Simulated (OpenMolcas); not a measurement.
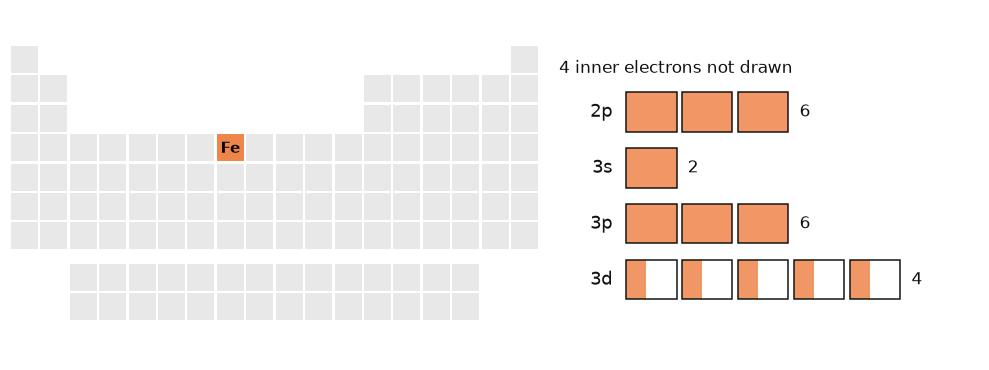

Left, the place of iron in the periodic table; right, the outer shells of the leading configuration of the lowest level: a box for each of the 2l + 1 orbitals, shaded by the share of the shell that is filled, with the electron count at the right.

## Fe⁴⁺: multiconfigurational calculation (part 1 of 2)

- system: Fe⁴⁺, among 6 point charges of −1.76 e at 2.06 Å, trigonal antiprism (D3d), axial distortion 1.1, whose field is part of the energies.
- method: state-averaged CASSCF, active space 4 electrons in the shell 3d, basis ANO-RCC-VDZP, DKH2 scalar Hamiltonian, spin-orbit coupling by RASSI with atomic mean-field integrals (OpenMolcas)

## Input file
```
&GATEWAY
Coord
1

Fe 0.0 0.0 0.0
Basis=ANO-RCC-VDZP
Group=XYZ
NoMove
AngMom=0.0 0.0 0.0
AMFI
XField
3 Angstrom 0
0.000000 1.787761 1.023480 -1.760000
1.548246 -0.893880 1.023480 -1.760000
1.548246 0.893880 -1.023480 -1.760000
&SEWARD
&RASSCF
FileOrb=start.orb
Symmetry=1
Spin=5
nActEl=4 0 0
Inactive=3 6
Ras2=5 0
CIRoot=5 5 1
SDav=5
CIMx=300
Iter=120 100
PrWF=0.3
OrbListing=Nothing
MaxOrb=0
>>> COPY $Project.JobIph JOB001
&RASSCF
FileOrb=start.orb
Symmetry=1
Spin=3
nActEl=4 0 0
Inactive=3 6
Ras2=5 0
CIRoot=45 45 1
SDav=45
CIMx=300
Iter=120 100
PrWF=0.3
OrbListing=Nothing
MaxOrb=0
>>> COPY $Project.JobIph JOB002
&RASSCF
FileOrb=start.orb
Symmetry=1
Spin=1
nActEl=4 0 0
Inactive=3 6
Ras2=5 0
CIRoot=50 50 1
SDav=50
CIMx=300
Iter=120 100
PrWF=0.3
OrbListing=Nothing
MaxOrb=0
>>> COPY $Project.JobIph JOB003
&RASSI
NrOfJobIphs=3 5 45 50
1 2 3 4 5
1 2 3 4 5 6 7 8 9 10 11 12 13 14 15 16 17 18 19 20 21 22 23 24 25 26 27
28 29 30 31 32 33 34 35 36 37 38 39 40 41 42 43 44 45
1 2 3 4 5 6 7 8 9 10 11 12 13 14 15 16 17 18 19 20 21 22 23 24 25 26 27
28 29 30 31 32 33 34 35 36 37 38 39 40 41 42 43 44 45 46 47 48 49 50
IphNames
JOB001
JOB002
JOB003
EJob
SpinOrbit
DIPRint=1.0
SOCoupling=1000.0
Subsets=2
Property=9
'ANGMOM' 1 'ANGMOM' 2 'ANGMOM' 3 'MLTPL  1' 1 'MLTPL  1' 2 'MLTPL  1' 3
'AMFI' 1 'AMFI' 2 'AMFI' 3
SOProperty=3
'ANGMOM' 1 'ANGMOM' 2 'ANGMOM' 3
```

The file start.orb holds starting orbitals from an earlier step. A driver script formed the levels outside the program, from RASSI's spin-orbit matrix and the active-space energies, averaged over the components of each term or state.

## Log (extracts)
```
--- SEWARD ---
Basis set label: FE.ANO-RCC...5S4P2D1F.

      Electronic valence basis set:
      ------------------
      Associated Effective Charge  26.000000 au
      Associated Actual Charge     26.000000 au
      Nuclear Model: Point charge

      Shell  nPrim  nBasis  Cartesian Spherical Contaminant
         s      21       5        X
         p      15       4        X
         d      10       2                 X
         f       6       1                 X
                  Relativistic Douglas-Kroll-Hess integrals:
                    - DKH order of Hamiltonian: 2
                    - DKH order of Properties : 0
                  Atomic mean-field integrals
--- RASSCF ---
Wave function specifications:
      -----------------------------

      Number of closed shell electrons          18
      Number of electrons in active shells       4
      Max number of holes in RAS1 space          0
      Max nr of electrons in RAS3 space          0
      Number of inactive orbitals                9
      Number of active orbitals                  5
      Number of secondary orbitals              20
      Spin quantum number                      2.0
      State symmetry                             1
Orbital specifications:
      -----------------------

      Symmetry species                           1   2
                                                ag  au
      Frozen orbitals                            0   0
      Inactive orbitals                          3   6
      Active orbitals                            5   0
      RAS1 orbitals                              0   0
      RAS2 orbitals                              5   0
      RAS3 orbitals                              0   0
      Secondary orbitals                         7  13
      Deleted orbitals                           0   0
      Number of basis functions                 15  19
      Number of CSFs                             5
      Number of root(s) required                 5
      Iter CI   SX   CI       RASSCF       Energy    max ROT     max BLB   max BLB  Level Ln srch  Step   QN
          iter iter root      energy       change     param      element    value   shift minimum  type update
 Nr of preliminary CI iterations:   1
      Total energies have been shifted. Add                -1000.00 au
        1   1    6    0  -277.76027817    0.00E+00   2.33E-01*   4  10 2 -6.54E-01*  0.00   0.00    SX    NO
        2   1    6    0  -278.33234779   -5.72E-01* -2.62E-02    6  12 2  2.40E-01*  0.00   0.00    SX    NO
        3   1    6    0  -278.34831369   -1.60E-02* -2.20E-02    4  10 2 -3.66E-02*  0.00   0.00    SX    NO
        4   1    6    0  -278.35001018   -1.70E-03* -9.39E-03    6  12 2  2.29E-02*  0.00   0.00    SX    NO
        5   1    5    0  -278.35035408   -3.44E-04*  3.05E-03    4  10 2 -1.01E-02*  0.00   0.68    QN   YES
        6   1    4    0  -278.35045427   -1.00E-04* -1.76E-04    4  10 2 -1.18E-04*  0.00   1.02    QN   YES
        7   1    3    0  -278.35045430   -3.95E-08*  8.53E-05    6  10 1  6.81E-05   0.00   0.77    QN   YES
        8   1    3    0  -278.35045431   -6.94E-09  -1.07E-05    6  10 1 -9.86E-06   0.00   0.86    QN   YES
      Convergence after  8 iterations
        9   1    3    0  -278.35045431   -3.19E-10  -1.07E-05    4  10 2 -1.10E-06   0.00   0.86    QN   YES
      Natural orbitals and occupation numbers for root  1
      sym 1:   0.000000   1.000000   1.000000   1.000000   1.000000
      Natural orbitals and occupation numbers for root  2
      sym 1:   1.000000   1.000000   1.000000   1.000000  -0.000000
      Natural orbitals and occupation numbers for root  3
      sym 1:   1.000000   1.000000   1.000000  -0.000000   1.000000
::    RASSCF root number  1 Total energy:  -1278.35789071
::    RASSCF root number  2 Total energy:  -1278.35789070
::    RASSCF root number  3 Total energy:  -1278.34735024
::    RASSCF root number  4 Total energy:  -1278.34735023
::    RASSCF root number  5 Total energy:  -1278.34178967
--- RASSCF ---
Wave function specifications:
      -----------------------------

      Number of closed shell electrons          18
      Number of electrons in active shells       4
      Max number of holes in RAS1 space          0
      Max nr of electrons in RAS3 space          0
      Number of inactive orbitals                9
      Number of active orbitals                  5
      Number of secondary orbitals              20
      Spin quantum number                      1.0
      State symmetry                             1
Orbital specifications:
      -----------------------

      Symmetry species                           1   2
                                                ag  au
      Frozen orbitals                            0   0
      Inactive orbitals                          3   6
      Active orbitals                            5   0
      RAS1 orbitals                              0   0
      RAS2 orbitals                              5   0
      RAS3 orbitals                              0   0
      Secondary orbitals                         7  13
      Deleted orbitals                           0   0
      Number of basis functions                 15  19
      Number of CSFs                            45
      Number of root(s) required                45
      Iter CI   SX   CI       RASSCF       Energy    max ROT     max BLB   max BLB  Level Ln srch  Step   QN
          iter iter root      energy       change     param      element    value   shift minimum  type update
 Nr of preliminary CI iterations:   1
      Total energies have been shifted. Add                -1000.00 au
        1   1    6    0  -278.16357715    0.00E+00  -1.47E-02    6  13 1 -1.72E-02*  0.00   0.00    SX    NO
        2   1    5    0  -278.16439462   -8.17E-04* -4.75E-03    6  10 2 -1.39E-02*  0.00   0.00    SX    NO
        3   1    5    0  -278.16449757   -1.03E-04* -2.36E-03    6  10 2  5.32E-03*  0.00   0.00    SX    NO
        4   1    5    0  -278.16451869   -2.11E-05* -1.08E-03    6  10 2 -2.54E-03*  0.00   0.00    SX    NO
        5   1    4    0  -278.16452320   -4.50E-06* -3.41E-04    6  10 2  1.16E-03*  0.00   0.68    QN   YES
        6   1    3    0  -278.16452441   -1.22E-06* -1.81E-05    6  10 1  9.72E-06   0.00   1.00    QN   YES
        7   1    3    0  -278.16452441   -1.06E-10  -6.67E-06    6  10 1 -5.66E-06   0.00   0.63    QN   YES
      Convergence after  7 iterations
        8   1    3    0  -278.16452441   -5.21E-11  -6.67E-06    4   9 2  1.08E-08   0.00   0.63    QN   YES
      Natural orbitals and occupation numbers for root  1
      sym 1:   1.383639   0.994512   0.994512   0.313668   0.313669
      Natural orbitals and occupation numbers for root  2
      sym 1:   0.945673   1.274197   1.007480   0.289052   0.483599
      Natural orbitals and occupation numbers for root  3
      sym 1:   0.925705   1.033448   1.267886   0.484197   0.288765
::    RASSCF root number  1 Total energy:  -1278.23728289
::    RASSCF root number  2 Total energy:  -1278.23581916
::    RASSCF root number  3 Total energy:  -1278.23581916
::    RASSCF root number  4 Total energy:  -1278.23282795
::    RASSCF root number  5 Total energy:  -1278.23282794
::    RASSCF root number  6 Total energy:  -1278.23059314
::    RASSCF root number  7 Total energy:  -1278.22811196
::    RASSCF root number  8 Total energy:  -1278.22802577
::    RASSCF root number  9 Total energy:  -1278.22802577
::    RASSCF root number 10 Total energy:  -1278.22671177
::    RASSCF root number 11 Total energy:  -1278.22671177
::    RASSCF root number 12 Total energy:  -1278.22052878
::    RASSCF root number 13 Total energy:  -1278.21586599
::    RASSCF root number 14 Total energy:  -1278.21586599
::    RASSCF root number 15 Total energy:  -1278.21445874
::    RASSCF root number 16 Total energy:  -1278.21284876
::    RASSCF root number 17 Total energy:  -1278.21035748
::    RASSCF root number 18 Total energy:  -1278.21035747
::    RASSCF root number 19 Total energy:  -1278.20683723
::    RASSCF root number 20 Total energy:  -1278.20683723
::    RASSCF root number 21 Total energy:  -1278.20463327
::    RASSCF root number 22 Total energy:  -1278.20121615
::    RASSCF root number 23 Total energy:  -1278.19847266
::    RASSCF root number 24 Total energy:  -1278.19847266
::    RASSCF root number 25 Total energy:  -1278.19683789
::    RASSCF root number 26 Total energy:  -1278.19683788
::    RASSCF root number 27 Total energy:  -1278.19671021
::    RASSCF root number 28 Total energy:  -1278.19242124
::    RASSCF root number 29 Total energy:  -1278.19242123
::    RASSCF root number 30 Total energy:  -1278.19205448
--- RASSCF ---
Wave function specifications:
      -----------------------------

      Number of closed shell electrons          18
      Number of electrons in active shells       4
      Max number of holes in RAS1 space          0
      Max nr of electrons in RAS3 space          0
      Number of inactive orbitals                9
      Number of active orbitals                  5
      Number of secondary orbitals              20
      Spin quantum number                      0.0
      State symmetry                             1
Orbital specifications:
      -----------------------

      Symmetry species                           1   2
                                                ag  au
      Frozen orbitals                            0   0
      Inactive orbitals                          3   6
      Active orbitals                            5   0
      RAS1 orbitals                              0   0
      RAS2 orbitals                              5   0
      RAS3 orbitals                              0   0
      Secondary orbitals                         7  13
      Deleted orbitals                           0   0
      Number of basis functions                 15  19
      Number of CSFs                            50
      Number of root(s) required                50
      Iter CI   SX   CI       RASSCF       Energy    max ROT     max BLB   max BLB  Level Ln srch  Step   QN
          iter iter root      energy       change     param      element    value   shift minimum  type update
 Nr of preliminary CI iterations:   1
      Total energies have been shifted. Add                -1000.00 au
        1   1    5    0  -278.07204040    0.00E+00  -6.85E-03    7  14 1 -8.68E-03*  0.00   0.00    SX    NO
        2   1    5    0  -278.07225372   -2.13E-04* -2.08E-03    6  10 2 -7.14E-03*  0.00   0.00    SX    NO
        3   1    5    0  -278.07227960   -2.59E-05*  1.04E-03    5  11 2  2.65E-03*  0.00   0.00    SX    NO
        4   1    4    0  -278.07228481   -5.21E-06* -4.67E-04    6  10 2 -1.26E-03*  0.00   0.00    SX    NO
        5   1    4    0  -278.07228590   -1.09E-06* -1.47E-04    6  10 2  5.71E-04*  0.00   0.69    QN   YES
        6   1    3    0  -278.07228619   -2.87E-07*  3.04E-06    6  10 1  1.65E-06   0.00   1.00    QN   YES
        7   1    2    0  -278.07228619   -7.50E-12   1.04E-06    6  10 1 -8.45E-07   0.00   0.63    QN   YES
      Convergence after  7 iterations
        8   1    2    0  -278.07228619   -3.87E-12   1.04E-06    6  13 1 -3.77E-08   0.00   0.63    QN   YES
      Natural orbitals and occupation numbers for root  1
      sym 1:   1.334053   1.334050   0.312949   0.312946   0.706002
      Natural orbitals and occupation numbers for root  2
      sym 1:   0.311631   1.090165   1.366224   0.316529   0.915451
      Natural orbitals and occupation numbers for root  3
      sym 1:   0.925131   1.386888   1.049040   0.376252   0.262689
::    RASSCF root number  1 Total energy:  -1278.17664500
::    RASSCF root number  2 Total energy:  -1278.17647781
::    RASSCF root number  3 Total energy:  -1278.17647780
::    RASSCF root number  4 Total energy:  -1278.17533497
::    RASSCF root number  5 Total energy:  -1278.17533496
::    RASSCF root number  6 Total energy:  -1278.17247050
::    RASSCF root number  7 Total energy:  -1278.17138922
::    RASSCF root number  8 Total energy:  -1278.16869487
::    RASSCF root number  9 Total energy:  -1278.16869487
::    RASSCF root number 10 Total energy:  -1278.16640784
::    RASSCF root number 11 Total energy:  -1278.16640783
::    RASSCF root number 12 Total energy:  -1278.16501834
::    RASSCF root number 13 Total energy:  -1278.16420353
::    RASSCF root number 14 Total energy:  -1278.16420352
::    RASSCF root number 15 Total energy:  -1278.16337799
::    RASSCF root number 16 Total energy:  -1278.15879003
::    RASSCF root number 17 Total energy:  -1278.15654955
::    RASSCF root number 18 Total energy:  -1278.15654954
::    RASSCF root number 19 Total energy:  -1278.15222556
::    RASSCF root number 20 Total energy:  -1278.15210815
::    RASSCF root number 21 Total energy:  -1278.15210814
::    RASSCF root number 22 Total energy:  -1278.14904948
::    RASSCF root number 23 Total energy:  -1278.12699807
::    RASSCF root number 24 Total energy:  -1278.11752817
::    RASSCF root number 25 Total energy:  -1278.11752815
::    RASSCF root number 26 Total energy:  -1278.11053264
::    RASSCF root number 27 Total energy:  -1278.10670529
::    RASSCF root number 28 Total energy:  -1278.10670529
::    RASSCF root number 29 Total energy:  -1278.07968981
::    RASSCF root number 30 Total energy:  -1278.07721795
```

(Continued in part 2.) Outcome of the run: converged.

Time and hardware: the OpenMolcas run behind this needed 16 s (wall time) on one thread (processor not recorded).
